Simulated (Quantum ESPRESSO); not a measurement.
# Counting the atoms in a cell of BaC₂

BaC₂, tetragonal, space group I4/mmm (No. 139), with a = 4.267 Å and c = 7.129 Å. This is the relaxed structure, by LDA in Quantum ESPRESSO.

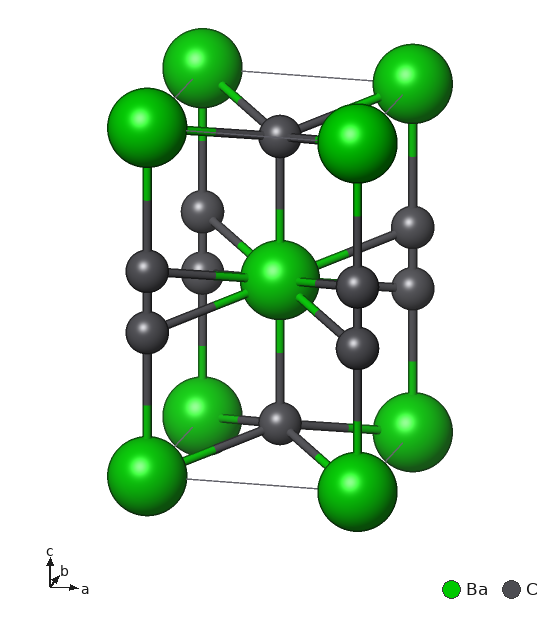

An atom on a face belongs half to this cell, one on an edge a quarter and one at a corner an eighth, since the neighbouring cells share it. That gives:

| element | place | drawn | share of each | atoms |
| --- | --- | --- | --- | --- |
| Ba | at a corner | 8 | 1/8 | 1 |
| Ba | inside | 1 | 1 | 1 |
| C | on an edge | 8 | 1/4 | 2 |
| C | inside | 2 | 1 | 2 |

So the cell holds 2 Ba and 4 C, which is two formula units of BaC₂.

Its volume is 129.79 Å³ and the atoms in it weigh 322.70 u, so the density is 322.70 × 1.6605 / 129.79 = 4.13 g/cm³.

The structure is taken as given: this run doesn't tell whether it is the form that the compound takes at room conditions.

Cost of the run (Quantum ESPRESSO's pw.x, cell relaxation, LDA, BaC2, 3 atoms, k-mesh 6×6×6, cutoff 1115.7 eV): 94 s of wall time on 4 MPI ranks of Arm Neoverse V2, shared host.

[This study's Quantum ESPRESSO runs used version 7.5.]
